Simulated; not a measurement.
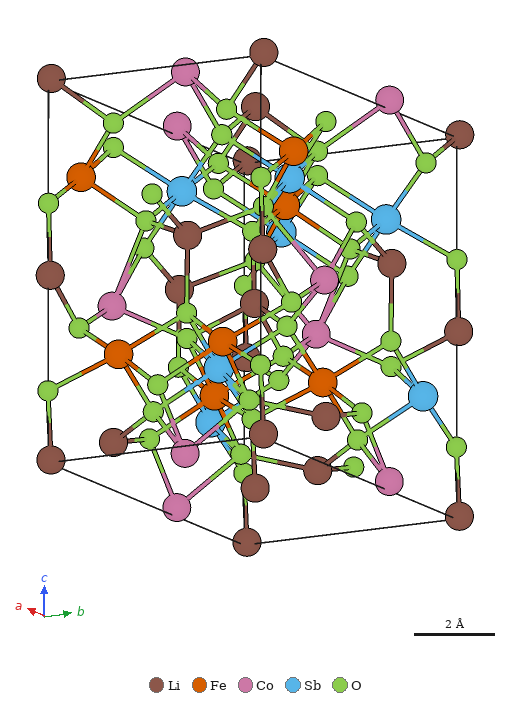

**Figure 1.** The structure as given in the input (ball-and-stick view of the cell 2 times as large as that of the calculation, set on its symmetry axes, seen at an oblique angle).

**Field-gradient calculation, with input and output: Li4Fe3Co2Sb3O16 (part 1 of 3)**

The run: field-gradient calculation of Li4Fe3Co2Sb3O16 (28 atoms in the cell). Method and program: DFT, PBE, plane-wave PAW, default files, scalar-relativistic, spin-polarised.

The structure derives from a Materials Project entry. Figures and captions count atoms from 1; the log counts them from 0 in places.

Input file:
```yaml
crystal:
  lattice:
    - [5.170992, -3.027076, 0.0]
    - [5.170992, 3.027076, 0.0]
    - [-0.017829, 0.0, 9.823246]
  atoms:
    - { symbol: Li, position: [0.666597, 0.666597, 0.125279] }
    - { symbol: Li, position: [0.985481, 0.985481, 0.010606] }
    - { symbol: Li, position: [0.990074, 0.990074, 0.493639] }
    - { symbol: Li, position: [0.331243, 0.331243, 0.598632] }
    - { symbol: Fe, position: [0.833048, 0.833048, 0.784603], spin: 5.0 }
    - { symbol: Fe, position: [0.172452, 0.662618, 0.284709], spin: 5.0 }
    - { symbol: Fe, position: [0.662618, 0.172452, 0.284709], spin: 5.0 }
    - { symbol: Co, position: [0.674798, 0.674798, 0.480983], spin: 3.0 }
    - { symbol: Co, position: [0.343213, 0.343213, 0.024333], spin: 3.0 }
    - { symbol: Sb, position: [0.339342, 0.832173, 0.784304] }
    - { symbol: Sb, position: [0.832173, 0.339342, 0.784304] }
    - { symbol: Sb, position: [0.171496, 0.171496, 0.28487] }
    - { symbol: O, position: [0.31475, 0.843518, 0.398633] }
    - { symbol: O, position: [0.512748, 0.512748, 0.667923] }
    - { symbol: O, position: [0.668558, 0.668558, 0.897981] }
    - { symbol: O, position: [0.999339, 0.999339, 0.680491] }
    - { symbol: O, position: [0.001426, 0.001426, 0.188307] }
    - { symbol: O, position: [0.843518, 0.31475, 0.398633] }
    - { symbol: O, position: [0.521029, 0.968241, 0.674138] }
    - { symbol: O, position: [0.968241, 0.521029, 0.674138] }
    - { symbol: O, position: [0.157524, 0.157524, 0.899904] }
    - { symbol: O, position: [0.842751, 0.842751, 0.38703] }
    - { symbol: O, position: [0.035907, 0.486621, 0.166527] }
    - { symbol: O, position: [0.486621, 0.035907, 0.166527] }
    - { symbol: O, position: [0.336077, 0.336077, 0.393849] }
    - { symbol: O, position: [0.155445, 0.688458, 0.89151] }
    - { symbol: O, position: [0.483066, 0.483066, 0.173996] }
    - { symbol: O, position: [0.688458, 0.155445, 0.89151] }
magnetization:
  spin_polarized: true
kpoints:
  mp_grid: { grid: [4, 4, 2] }
scf:
  occupations: { method: fermi_dirac, width: 0.02 }
hamiltonian:
  xc: pbe
  pseudopotentials: { kind: paw }
output:
  forces: true
  stress: true
  populations: true
  efg:
    quadrupole_moments_barn: { Li: -0.0401, Fe: 0.16, Co: 0.42, Sb: -0.543, O: -0.02558 }
    contact_densities: true
```

Hardware: 2 threads of Arm Neoverse V2, 24 GiB of memory available, shared host.

Launch command:
```bash
dft run input.yaml --threads 2 --pin off --max-ram 5120MiB --backend cpu --events-out ev --progress --plain --runs-dir out
```

The program's output:
```
Warning: where an SCF of this run starts from atoms to list the orders of its open shells, Fe (sites 4, 5, 6, from 0) starts with 4.00 μB on its 3d shell, in the place of the 5.00 μB that the deck gives it: its open shells can hold no more by Hund's first rule. To start from spheres of the given moment, type scf.initial_density.shell_occupations: []
Sb: output.efg is read without spin–orbit coupling, which moves field gradients at and beside such atoms by some per cent and up to a factor of two; PAW files take it under magnetization.noncollinear and magnetization.spin_orbit
Engine: dft, aarch64-unknown-linux-gnu
Pseudopotentials: kind: paw
Pseudopotential: Li, paw, valence charge 3, recommended cutoff 420 eV (normal), Li.paw
Pseudopotential: Fe, paw, valence charge 16, recommended cutoff 420 eV (normal), Fe.paw
Pseudopotential: Co, paw, valence charge 17, recommended cutoff 420 eV (normal), Co.paw
Pseudopotential: Sb, paw, valence charge 15, recommended cutoff 420 eV (normal), Sb.paw
Pseudopotential: O, paw, valence charge 6, recommended cutoff 420 eV (normal), O.paw
Functional definition: PBE
  parameter kappa = 0.804
  parameter beta = 0.06672455060314922
  exchange = pbe_x(kappa = kappa, mu = beta*pi^2/3)
  correlation = pbe_c(beta = beta)
Crystal: 28 atoms, lattice volume = 307.526 Å³
Basis set: ecut = 420 eV, 5975 PW (Γ), exchange–correlation on 90×90×144 points (8 copies of the dense FFT grid, shifted against one another)
Bands: 156, of which v1, the nominal top of the filled ones, is band 118 counted from 1 (117 counted from 0)
Symmetry: 2 space group operations
Space group: Cm (ITA 8), of the structure as read, at distance tolerance 6.7e-5 Å
Magnetic group: BNS 8.32 (UNI 39), of the structure as read, at distance tolerance 6.7e-5 Å
k-points: 14 of 32 (time reversal used)
Non-local potential: Li, projectors of the file, l = 0: 3, l = 1: 2, l = 2: 1
Non-local potential: Fe, projectors of the file, l = 0: 3, l = 1: 2, l = 2: 3, l = 3: 1
Non-local potential: Co, projectors of the file, l = 0: 3, l = 1: 2, l = 2: 3, l = 3: 1
Non-local potential: Sb, projectors of the file, l = 0: 2, l = 1: 2, l = 2: 2, l = 3: 2
Non-local potential: O, projectors of the file, l = 0: 2, l = 1: 2, l = 2: 1
PAW form: soft (Blöchl's): semilocal exchange-correlation on the pseudo side does not see the compensation charge
PAW one-centre angular grid: Li, 110 points (default); XC on 64 Gauss nodes
PAW one-centre angular grid: Fe, 590 points (default); XC on 64 Gauss nodes
PAW one-centre angular grid: Co, 590 points (default); XC on 64 Gauss nodes
PAW one-centre angular grid: Sb, 590 points (default); XC on 64 Gauss nodes
PAW one-centre angular grid: O, 110 points (default); XC on 64 Gauss nodes
Initial density: superposition of atomic densities (chi_scale 0.1, normalization cell, long waves kept (reshape's long-wave potential 0.49 eV rms))
Starting moments: Σ|m| = 21 μB on 5 of 28 sites
Initial wavefunctions: pseudopotential atomic-orbital guess
Functional: x = pbe(κ = 0.804, μ = 0.2195149727645171), c = pbe(β = 0.06672455060314922)
SCF iter   1: F=—  HF=-53050.746066 eV  |F-HF|=—  |Δ(HF+E_count)|=         —  Δρ=1.80e-1 (↑6.83e-2 ↓1.80e-1)  dr2=1.19e2  dr2_m=2.64e1  M=8.544 μB ∫|m|=9.510 μB  β_m=0.30  ethr=3.10e-3  ⟨swp⟩=6.0  Hψ=17018  notcnv=0  defer=21
Mixer restart at iter 1: flushing history
preconditioner: auto → Kerker (q_TF=auto, 2.609 Å⁻¹)  [metal: Δε(μ)=0.005 eV  Ē_g=15.136 eV  σ=0.020 eV  W_gap=0.07  n_scr=98 (ndim 8)  ℏωp=28.2 eV  f_vac=0.004  D(μ)=24.04/eV (n_scr^D=286)]
spin=Collinear: Kerker preconditioning applied to the charge; magnetization (m = ρ↑ − ρ↓) channel mixes plain (no charge-response kernel on spin).
SCF iter   2: F=—  HF=-53048.142166 eV  |F-HF|=—  |Δ(HF+E_count)|=         —  Δρ=9.38e-2 (↑6.58e-2 ↓9.38e-2)  dr2=2.75e1  dr2_m=1.47e1  M=9.001 μB ∫|m|=9.746 μB  β_m=0.30  ethr=3.10e-3  ⟨swp⟩=3.0  Hψ=8953  notcnv=0  defer=764
Mixer restart at iter 2: flushing history
SCF iter   3: F=—  HF=-53046.441234 eV  |F-HF|=—  |Δ(HF+E_count)|=    1.70e0  Δρ=6.60e-2 (↑5.31e-2 ↓6.60e-2)  dr2=1.72e1  dr2_m=8.12e0  M=9.000 μB ∫|m|=9.647 μB  β_m=0.65  ethr=3.10e-3  ⟨swp⟩=2.1  Hψ=5336  notcnv=0  defer=739
SCF iter   4: F=—  HF=-53043.587744 eV  |F-HF|=—  |Δ(HF+E_count)|=    2.85e0  Δρ=2.04e-2 (↑9.85e-3 ↓2.04e-2)  dr2=4.04e0  dr2_m=3.94e-1  M=9.000 μB ∫|m|=9.388 μB  β_m=0.71  ethr=3.10e-3  ⟨swp⟩=2.5  Hψ=6433  notcnv=0  defer=734
SCF iter   5: F=—  HF=-53043.322748 eV  |F-HF|=—  |Δ(HF+E_count)|=   2.65e-1  Δρ=1.62e-2 (↑1.26e-2 ↓1.62e-2)  dr2=2.39e0  dr2_m=1.24e-1  M=9.000 μB ∫|m|=9.359 μB  β_m=0.77  ethr=1.72e-3  ⟨swp⟩=3.0  Hψ=8677  notcnv=0  defer=698
SCF iter   6: F=—  HF=-53043.283848 eV  |F-HF|=—  |Δ(HF+E_count)|=   3.89e-2  Δρ=6.79e-3 (↑5.80e-3 ↓6.79e-3)  dr2=7.04e-1  dr2_m=3.66e-2  M=9.000 μB ∫|m|=9.348 μB  β_m=0.75  ethr=1.02e-3  ⟨swp⟩=2.1  Hψ=6696  notcnv=0  defer=696
SCF iter   7: F=—  HF=-53043.217026 eV  |F-HF|=—  |Δ(HF+E_count)|=   6.68e-2  Δρ=9.00e-3 (↑2.57e-3 ↓9.00e-3)  dr2=5.06e-1  dr2_m=5.50e-2  M=9.000 μB ∫|m|=9.354 μB  β_m=0.88  ethr=3.00e-4  ⟨swp⟩=2.1  Hψ=7046  notcnv=0  defer=696
SCF iter   8: F=—  HF=-53043.235516 eV  |F-HF|=—  |Δ(HF+E_count)|=   1.85e-2  Δρ=6.01e-3 (↑2.76e-3 ↓6.01e-3)  dr2=3.52e-1  dr2_m=1.75e-2  M=9.000 μB ∫|m|=9.363 μB  β_m=0.91  ethr=2.15e-4  ⟨swp⟩=2.1  Hψ=8689  notcnv=0  defer=694
SCF iter   9: F=—  HF=-53043.250487 eV  |F-HF|=—  |Δ(HF+E_count)|=   1.50e-2  Δρ=3.19e-3 (↑3.03e-3 ↓3.19e-3)  dr2=1.83e-1  dr2_m=4.85e-3  M=9.000 μB ∫|m|=9.368 μB  β_m=0.85  ethr=1.50e-4  ⟨swp⟩=2.1  Hψ=8045  notcnv=0  defer=694
SCF iter  10: F=—  HF=-53043.215078 eV  |F-HF|=—  |Δ(HF+E_count)|=         —  Δρ=5.94e-3 (↑1.66e-3 ↓5.94e-3)  dr2=1.86e-1  dr2_m=1.65e-2  M=9.000 μB ∫|m|=9.367 μB  β_m=0.85  ethr=7.79e-5  ⟨swp⟩=2.7  Hψ=8751  notcnv=0  defer=691
SCF iter  11: F=—  HF=-53043.216344 eV  |F-HF|=—  |Δ(HF+E_count)|=   1.27e-3  Δρ=2.98e-3 (↑1.37e-3 ↓2.98e-3)  dr2=4.88e-2  dr2_m=3.78e-3  M=9.000 μB ∫|m|=9.357 μB  β_m=0.78  ethr=7.79e-5  ⟨swp⟩=2.2  Hψ=8123  notcnv=0  defer=691
SCF iter  12: F=—  HF=-53043.213965 eV  |F-HF|=—  |Δ(HF+E_count)|=   2.38e-3  Δρ=1.51e-3 (↑1.07e-3 ↓1.51e-3)  dr2=2.53e-2  dr2_m=7.81e-4  M=9.000 μB ∫|m|=9.356 μB  β_m=0.73  ethr=2.08e-5  ⟨swp⟩=2.9  Hψ=8474  notcnv=0  defer=690
SCF iter  13: F=—  HF=-53043.211320 eV  |F-HF|=—  |Δ(HF+E_count)|=   2.64e-3  Δρ=1.70e-3 (↑5.43e-4 ↓1.70e-3)  dr2=5.63e-3  dr2_m=2.39e-3  M=9.000 μB ∫|m|=9.351 μB  β_m=0.70  ethr=1.08e-5  ⟨swp⟩=2.0  Hψ=8230  notcnv=0  defer=690
SCF iter  14: F=—  HF=-53043.213383 eV  |F-HF|=—  |Δ(HF+E_count)|=   2.06e-3  Δρ=1.28e-3 (↑4.89e-4 ↓1.28e-3)  dr2=7.30e-3  dr2_m=1.04e-3  M=9.000 μB ∫|m|=9.348 μB  β_m=0.89  ethr=2.39e-6  ⟨swp⟩=2.0  Hψ=8099  notcnv=0  defer=690
SCF iter  15: F=—  HF=-53043.213457 eV  |F-HF|=—  |Δ(HF+E_count)|=   7.44e-5  Δρ=5.35e-4 (↑4.22e-4 ↓5.35e-4)  dr2=1.80e-3  dr2_m=1.24e-4  M=9.000 μB ∫|m|=9.347 μB  β_m=0.70  ethr=2.39e-6  ⟨swp⟩=2.0  Hψ=8002  notcnv=0  defer=690
SCF iter  16: F=—  HF=-53043.213179 eV  |F-HF|=—  |Δ(HF+E_count)|=   2.78e-4  Δρ=5.83e-4 (↑1.10e-4 ↓5.83e-4)  dr2=8.95e-4  dr2_m=2.34e-4  M=9.000 μB ∫|m|=9.348 μB  β_m=0.85  ethr=7.68e-7  ⟨swp⟩=2.0  Hψ=8006  notcnv=0  defer=690
SCF iter  17: F=—  HF=-53043.213377 eV  |F-HF|=—  |Δ(HF+E_count)|=   1.99e-4  Δρ=2.23e-4 (↑1.72e-4 ↓2.23e-4)  dr2=2.70e-4  dr2_m=1.57e-5  M=9.000 μB ∫|m|=9.348 μB  β_m=0.79  ethr=3.81e-7  ⟨swp⟩=2.0  Hψ=8038  notcnv=0  defer=690
SCF iter  18: F=—  HF=-53043.213393 eV  |F-HF|=—  |Δ(HF+E_count)|=   1.57e-5  Δρ=2.45e-4 (↑9.72e-5 ↓2.45e-4)  dr2=2.63e-4  dr2_m=2.50e-5  M=9.000 μB ∫|m|=9.348 μB  β_m=0.72  ethr=1.15e-7  ⟨swp⟩=2.0  Hψ=8038  notcnv=0  defer=690
SCF iter  19: F=—  HF=-53043.213399 eV  |F-HF|=—  |Δ(HF+E_count)|=   6.23e-6  Δρ=1.28e-4 (↑4.56e-5 ↓1.28e-4)  dr2=7.08e-5  dr2_m=8.56e-6  M=9.000 μB ∫|m|=9.348 μB  β_m=0.86  ethr=1.12e-7  ⟨swp⟩=2.0  Hψ=6040  notcnv=0  defer=690
SCF iter  20: F=—  HF=-53043.213475 eV  |F-HF|=—  |Δ(HF+E_count)|=   7.59e-5  Δρ=1.00e-4 (↑3.07e-5 ↓1.00e-4)  dr2=4.24e-5  dr2_m=4.52e-6  M=9.000 μB ∫|m|=9.348 μB  β_m=0.93  ethr=3.01e-8  ⟨swp⟩=2.0  Hψ=7594  notcnv=0  defer=690
SCF iter  21: F=—  HF=-53043.213483 eV  |F-HF|=—  |Δ(HF+E_count)|=   7.54e-6  Δρ=5.82e-5 (↑1.99e-5 ↓5.82e-5)  dr2=8.05e-6  dr2_m=1.77e-6  M=9.000 μB ∫|m|=9.348 μB  β_m=0.96  ethr=1.81e-8  ⟨swp⟩=2.1  Hψ=7656  notcnv=0  defer=690
SCF iter  22: F=—  HF=-53048.198401 eV  |F-HF|=—  |Δ(HF+E_count)|=         —  Δρ=8.46e-2 (↑8.46e-2 ↓8.30e-2)  dr2=3.46e-2  dr2_m=1.98e1  M=3.000 μB ∫|m|=8.443 μB  β_m=1.00  ethr=3.43e-9  ⟨swp⟩=2.0  Hψ=7674  notcnv=0  defer=690
Mixer restart at iter 22: flushing history
SCF iter  23: F=—  HF=-53043.273696 eV  |F-HF|=—  |Δ(HF+E_count)|=    4.92e0  Δρ=7.58e-3 (↑2.40e-3 ↓7.58e-3)  dr2=7.95e-2  dr2_m=6.45e-2  M=3.000 μB ∫|m|=8.770 μB  β_m=0.96  ethr=2.13e-5  ⟨swp⟩=4.5  Hψ=11610  notcnv=0  defer=690
SCF iter  24: F=—  HF=-53043.286630 eV  |F-HF|=—  |Δ(HF+E_count)|=   1.29e-2  Δρ=5.06e-3 (↑5.06e-3 ↓4.03e-3)  dr2=1.77e-1  dr2_m=1.66e-3  M=2.993 μB ∫|m|=8.813 μB  β_m=0.81  ethr=2.13e-5  ⟨swp⟩=3.0  Hψ=9042  notcnv=0  defer=691
SCF iter  25: F=—  HF=-53043.260820 eV  |F-HF|=—  |Δ(HF+E_count)|=   2.58e-2  Δρ=1.53e-3 (↑1.48e-3 ↓1.53e-3)  dr2=1.01e-2  dr2_m=2.54e-3  M=3.000 μB ∫|m|=8.842 μB  β_m=0.77  ethr=2.13e-5  ⟨swp⟩=3.0  Hψ=8270  notcnv=0  defer=691
SCF iter  26: F=—  HF=-53043.260151 eV  |F-HF|=—  |Δ(HF+E_count)|=   6.69e-4  Δρ=8.42e-4 (↑6.05e-4 ↓8.42e-4)  dr2=1.79e-3  dr2_m=5.87e-4  M=2.999 μB ∫|m|=8.844 μB  β_m=0.85  ethr=4.30e-6  ⟨swp⟩=2.0  Hψ=8356  notcnv=0  defer=691
SCF iter  27: F=—  HF=-53043.260387 eV  |F-HF|=—  |Δ(HF+E_count)|=   2.36e-4  Δρ=1.04e-3 (↑1.04e-3 ↓5.55e-4)  dr2=4.26e-3  dr2_m=7.05e-4  M=2.999 μB ∫|m|=8.854 μB  β_m=0.83  ethr=7.62e-7  ⟨swp⟩=2.0  Hψ=8037  notcnv=0  defer=691
SCF iter  28: F=—  HF=-53043.260325 eV  |F-HF|=—  |Δ(HF+E_count)|=   6.17e-5  Δρ=5.05e-4 (↑3.97e-4 ↓5.05e-4)  dr2=1.38e-3  dr2_m=1.08e-4  M=2.999 μB ∫|m|=8.855 μB  β_m=0.82  ethr=7.62e-7  ⟨swp⟩=2.0  Hψ=7979  notcnv=0  defer=691
SCF iter  29: F=—  HF=-53043.260409 eV  |F-HF|=—  |Δ(HF+E_count)|=   8.40e-5  Δρ=3.19e-4 (↑1.90e-4 ↓3.19e-4)  dr2=5.25e-4  dr2_m=6.18e-5  M=2.998 μB ∫|m|=8.854 μB  β_m=0.89  ethr=5.87e-7  ⟨swp⟩=2.0  Hψ=7979  notcnv=0  defer=691
SCF iter  30: F=—  HF=-53043.260605 eV  |F-HF|=—  |Δ(HF+E_count)|=   1.96e-4  Δρ=4.46e-4 (↑4.46e-4 ↓2.89e-4)  dr2=7.06e-4  dr2_m=1.79e-4  M=2.998 μB ∫|m|=8.853 μB  β_m=0.85  ethr=2.23e-7  ⟨swp⟩=2.0  Hψ=8053  notcnv=0  defer=691
SCF iter  31: F=—  HF=-53043.260894 eV  |F-HF|=—  |Δ(HF+E_count)|=   2.89e-4  Δρ=2.89e-4 (↑1.40e-4 ↓2.89e-4)  dr2=2.26e-4  dr2_m=4.04e-5  M=2.998 μB ∫|m|=8.852 μB  β_m=0.87  ethr=2.23e-7  ⟨swp⟩=2.0  Hψ=7906  notcnv=0  defer=691
SCF iter  32: F=—  HF=-53043.261143 eV  |F-HF|=—  |Δ(HF+E_count)|=   2.49e-4  Δρ=2.86e-4 (↑1.36e-4 ↓2.86e-4)  dr2=2.05e-4  dr2_m=3.86e-5  M=2.998 μB ∫|m|=8.853 μB  β_m=0.81  ethr=9.60e-8  ⟨swp⟩=2.0  Hψ=8092  notcnv=0  defer=691
SCF iter  33: F=—  HF=-53043.261413 eV  |F-HF|=—  |Δ(HF+E_count)|=   2.70e-4  Δρ=2.80e-4 (↑1.01e-4 ↓2.80e-4)  dr2=1.48e-4  dr2_m=4.42e-5  M=2.999 μB ∫|m|=8.854 μB  β_m=0.96  ethr=8.73e-8  ⟨swp⟩=2.0  Hψ=7957  notcnv=0  defer=691
SCF iter  34: F=—  HF=-53043.261591 eV  |F-HF|=—  |Δ(HF+E_count)|=   1.78e-4  Δρ=2.53e-4 (↑6.29e-5 ↓2.53e-4)  dr2=8.80e-5  dr2_m=4.23e-5  M=2.999 μB ∫|m|=8.854 μB  β_m=0.98  ethr=6.32e-8  ⟨swp⟩=2.0  Hψ=7714  notcnv=0  defer=691
SCF iter  35: F=—  HF=-53043.261787 eV  |F-HF|=—  |Δ(HF+E_count)|=   1.96e-4  Δρ=2.56e-4 (↑5.93e-5 ↓2.56e-4)  dr2=7.06e-5  dr2_m=4.44e-5  M=2.999 μB ∫|m|=8.853 μB  β_m=0.99  ethr=3.75e-8  ⟨swp⟩=2.0  Hψ=7645  notcnv=0  defer=691
SCF iter  36: F=—  HF=-53043.261959 eV  |F-HF|=—  |Δ(HF+E_count)|=   1.72e-4  Δρ=2.54e-4 (↑2.95e-5 ↓2.54e-4)  dr2=4.64e-5  dr2_m=4.38e-5  M=2.999 μB ∫|m|=8.853 μB  β_m=1.00  ethr=3.01e-8  ⟨swp⟩=2.0  Hψ=7656  notcnv=0  defer=691
SCF iter  37: F=—  HF=-53043.262114 eV  |F-HF|=—  |Δ(HF+E_count)|=   1.55e-4  Δρ=2.60e-4 (↑2.00e-5 ↓2.60e-4)  dr2=4.55e-5  dr2_m=4.56e-5  M=2.999 μB ∫|m|=8.853 μB  β_m=1.00  ethr=1.97e-8  ⟨swp⟩=2.0  Hψ=7605  notcnv=0  defer=691
SCF iter  38: F=—  HF=-53043.262306 eV  |F-HF|=—  |Δ(HF+E_count)|=   1.93e-4  Δρ=2.65e-4 (↑3.57e-5 ↓2.65e-4)  dr2=4.91e-5  dr2_m=4.80e-5  M=2.999 μB ∫|m|=8.852 μB  β_m=1.00  ethr=1.94e-8  ⟨swp⟩=2.0  Hψ=7608  notcnv=0  defer=691
SCF iter  39: F=—  HF=-53043.262484 eV  |F-HF|=—  |Δ(HF+E_count)|=   1.77e-4  Δρ=2.70e-4 (↑3.30e-5 ↓2.70e-4)  dr2=4.88e-5  dr2_m=4.98e-5  M=2.999 μB ∫|m|=8.852 μB  β_m=1.00  ethr=1.94e-8  ⟨swp⟩=2.0  Hψ=7584  notcnv=0  defer=691
SCF iter  40: F=—  HF=-53043.262567 eV  |F-HF|=—  |Δ(HF+E_count)|=   8.34e-5  Δρ=2.79e-4 (↑6.15e-5 ↓2.79e-4)  dr2=6.64e-5  dr2_m=5.39e-5  M=2.999 μB ∫|m|=8.852 μB  β_m=1.00  ethr=1.94e-8  ⟨swp⟩=2.0  Hψ=7594  notcnv=0  defer=691
SCF iter  41: F=—  HF=-53043.262438 eV  |F-HF|=—  |Δ(HF+E_count)|=   1.29e-4  Δρ=2.77e-4 (↑5.67e-5 ↓2.77e-4)  dr2=6.46e-5  dr2_m=5.28e-5  M=2.999 μB ∫|m|=8.852 μB  β_m=0.09  ethr=1.94e-8  ⟨swp⟩=2.0  Hψ=7548  notcnv=0  defer=691
SCF iter  42: F=—  HF=-53043.262393 eV  |F-HF|=—  |Δ(HF+E_count)|=   4.50e-5  Δρ=2.70e-4 (↑2.98e-5 ↓2.70e-4)  dr2=4.95e-5  dr2_m=4.88e-5  M=2.999 μB ∫|m|=8.852 μB  β_m=0.25  ethr=1.94e-8  ⟨swp⟩=2.0  Hψ=7537  notcnv=0  defer=691
```

Time and hardware: the run behind this (28 atoms in its input) needed 28 min of wall time on 2 threads of Arm Neoverse V2. The machine was shared, and the program was a development build.
